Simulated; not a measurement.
# Co(NH2)2 (CoN2H4) (quartet): inputs that go wrong

3 inputs were typed for Co(NH2)2 (CoN2H4) (quartet). Each is run as it stands; the log then has to tell whether the result can be used.

The runs use an electronic-structure code, Gaussian basis; the settings change from run to run.

**1. The relaxed structure**

The structure was relaxed beforehand with PBE0-D4/def2-TZVP.

7 atoms, charge 0, spin multiplicity 4.

Atoms are counted from 1 here; the program's logs count them from 0.

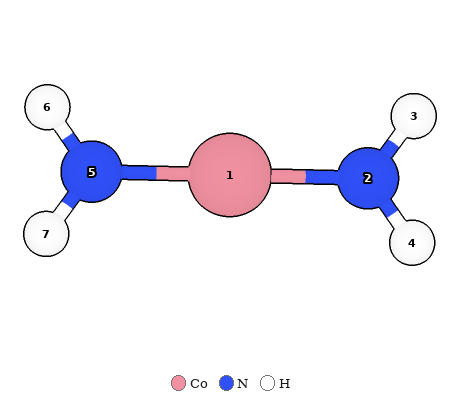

The geometry (cobalt pink, nitrogen blue, hydrogen white); atoms are numbered from 1 in the order of the file.

Geometry (Å):

```csv
atom,x (Å),y (Å),z (Å)
Co1,0.0032,-0.0035,0.0000
N2,0.0070,-0.0167,1.8164
H3,0.6231,0.5201,2.4088
H4,-0.6166,-0.5524,2.4023
N5,-0.0018,0.0121,-1.8165
H6,0.6134,0.5552,-2.4040
H7,-0.6283,-0.5148,-2.4070
```

**2. Input 1**

File in.yaml:

```yaml
crystal:
  periodic: [false, false, false]
  atoms:
    - {symbol: Co, position_ang: [0.003223, -0.003458, -0.000032]}
    - {symbol: N, position_ang: [0.006982, -0.016662, 1.816431]}
    - {symbol: H, position_ang: [0.623062, 0.520091, 2.408842]}
    - {symbol: H, position_ang: [-0.616569, -0.552442, 2.402257]}
    - {symbol: N, position_ang: [-0.001805, 0.012110, -1.816486]}
    - {symbol: H, position_ang: [0.613369, 0.555188, -2.404003]}
    - {symbol: H, position_ang: [-0.628261, -0.514838, -2.407009]}
basis:
  gaussian: {orbitals: def2-mTZVPP, fitting: {mean_field: cc-pVTZ-jkfit}}
magnetization: {spin_polarized: true, initial_magnetization: 3}
hamiltonian: {xc: {name: wB97X}, pseudopotentials: {relativity: scalar}}
output: {forces: true}
```

Command:

```console
> dft run in.yaml --threads 2 --pin off --events-out ev --progress --plain --max-ram 4352MiB
```

Log:

```text
Functional definition: wB97X
  name "wB97X"
  cite "Chai & Head-Gordon, J. Chem. Phys. 128, 084106 (2008) doi:10.1063/1.2834918"
  cite "Becke, J. Chem. Phys. 107, 8554 (1997) doi:10.1063/1.475007"
  parameter omega = 0.3/bohr
  parameter cx = 0.157706
  parameter cx1 = 0.726479
  parameter cx2 = 1.04760
  parameter cx3 = -5.70635
  parameter cx4 = 13.2794
  parameter css1 = -4.33879
  parameter css2 = 18.2308
  parameter css3 = -31.7430
  parameter css4 = 17.2901
  parameter cos1 = 2.37031
  parameter cos2 = -11.3995
  parameter cos3 = 6.58405
  parameter cos4 = -3.78132
  # The coefficients of nought are those of the uniform gas.
  exchange = spin_sum(e_x_unif_sr(omega)*poly(b97_u_x, 1 - cx, cx1, cx2, cx3, cx4)) + cx*exact_x_sr(omega)
      + exact_x_lr(omega)
  correlation = spin_sum(e_c_pw_same_spin*poly(b97_u_same, 1, css1, css2, css3, css4))
      + integral(e_c_pw_opposite_spin*poly(b97_u_opposite, 1, cos1, cos2, cos3, cos4))
Error: <dir> the basis set cc-pVTZ-JKFIT has no functions for Co
```

Run time: 0.1 s. Hardware: 2 threads of Intel Xeon 6975P-C, shared host.

**Diagnosis.** Refused before any calculation. The fitting set named has no entry for an element of this molecule. Cure: leave the fitting key out, or name a set that covers all elements and suits the basis.

**3. Input 2**

File in.yaml:

```yaml
crystal:
  periodic: [false, false, false]
  atoms:
    - {symbol: Co, position_ang: [-0.107685, -0.040365, -0.230191]}
    - {symbol: N, position_ang: [-0.137079, -0.029299, 1.518930]}
    - {symbol: H, position_ang: [0.820289, 0.360699, 2.556122]}
    - {symbol: H, position_ang: [-0.739982, -0.527780, 2.590428]}
    - {symbol: N, position_ang: [0.057805, 0.117942, -1.568090]}
    - {symbol: H, position_ang: [0.876156, 0.307305, -2.085105]}
    - {symbol: H, position_ang: [-0.484781, -0.407613, -2.215648]}
basis:
  gaussian: {orbitals: def2-mTZVP}
magnetization: {spin_polarized: true, initial_magnetization: 3}
hamiltonian: {xc: {name: B2PLYP}, dispersion: d2}
scf: {omitted_lower_state_checks: [starts]}
output: {forces: true}
```

Launched as before.

Log:

```text
Error: YAML parse error: error: line 14 column 47: hamiltonian.dispersion: `d2` is not `none`, `rvv10`, `d3bj`, `d3bjatm`, `d4` or a map `{method: …, s8: …, a1: …, a2_bohr: …}` (numbers without units, a2 in bohr) or `{method: …, functional: …}`
  --> <input>:14:47
   |
12 |   gaussian: {orbitals: def2-mTZVP}
13 | magnetization: {spin_polarized: true, initial_magnetization: 3}
14 | hamiltonian: {xc: {name: B2PLYP}, dispersion: d2}
   |                                               ^ hamiltonian.dispersion: `d2` is not `none`, `rvv10`, `d3bj`, `d3bjatm`, `d4` or a map `{method: …, s8: …, a1: …, a2_bohr: …}` (numbers without units, a2 in bohr) or `{method: …, functional: …}`
15 | scf: {omitted_lower_state_checks: [starts]}
16 | output: {forces: true}
   |
```

It took 0.05 s on 2 threads of Intel Xeon 6975P-C, shared host.

Diagnosis: Refused before any calculation. d2 isn't among the dispersion terms that the program offers. Its coordinates are also moved off the relaxed structure. To mend it, name d3bj, d3bjatm, d4 or rvv10, or leave the key out.

**4. Input 3**

File in.yaml:

```yaml
crystal:
  periodic: [false, false, false]
  atoms:
    - {symbol: Co, position_ang: [0.003223, -0.003458, -0.000032]}
    - {symbol: N, position_ang: [0.006982, -0.016662, 1.816431]}
    - {symbol: H, position_ang: [0.623062, 0.520091, 2.408842]}
    - {symbol: H, position_ang: [-0.616569, -0.552442, 2.402257]}
    - {symbol: N, position_ang: [-0.001805, 0.012110, -1.816486]}
    - {symbol: H, position_ang: [0.613369, 0.555188, -2.404003]}
    - {symbol: H, position_ang: [-0.628261, -0.514838, -2.407009]}
basis:
  gaussian: {orbitals: cc-pVTZ-PP}
magnetization: {spin_polarized: true, initial_magnetization: 3}
hamiltonian: {xc: {name: wPBEh}}
scf: {omitted_lower_state_checks: [starts]}
```

Same command.

Log:

```text
Functional definition: wPBEh
  name "wPBEh"
  cite "Heyd, Scuseria & Ernzerhof, J. Chem. Phys. 118, 8207 (2003) doi:10.1063/1.1564060"
  cite "Krukau, Vydrov, Izmaylov & Scuseria, J. Chem. Phys. 125, 224106 (2006) doi:10.1063/1.2404663"
  cite "Heyd & Scuseria, J. Chem. Phys. 120, 7274 (2004) doi:10.1063/1.1668634"
  cite "Ernzerhof & Perdew, J. Chem. Phys. 109, 3313 (1998) doi:10.1063/1.476928"
  cite "Perdew, Burke & Ernzerhof, Phys. Rev. Lett. 77, 3865 (1996) doi:10.1103/PhysRevLett.77.3865"
  parent pbe
  parameter a = 0.25
  parameter omega = 0.11/bohr
  exchange = wpbe_x - a*pbe_x_sr(omega) + a*exact_x_sr(omega)
  correlation = pbe_c
these checks for a lower state are left out or cut short: starts
Error: <dir> the basis set cc-pVTZ-PP has no functions for Co
```

Wall time 0.1 s (2 threads of Intel Xeon 6975P-C, shared host).

**Diagnosis.** The program refused the input. The basis set is misnamed or doesn't suit the job. Cure: name an orbital basis set that the library holds for every element here.

**5. Summary**

```csv
input,level,ended,cause,time
1,wB97X/def2-mTZVPP,refused,the fitting set named has no entry for an element of this molecule,0.1 s
2,B2PLYP/def2-mTZVP,refused,d2 isn't among the dispersion terms that the program offers,0.05 s
3,wPBEh/cc-pVTZ-PP,refused,the basis set is misnamed or doesn't suit the job,0.1 s
```

In words: 3 refused. A refusal costs next to no computing time.
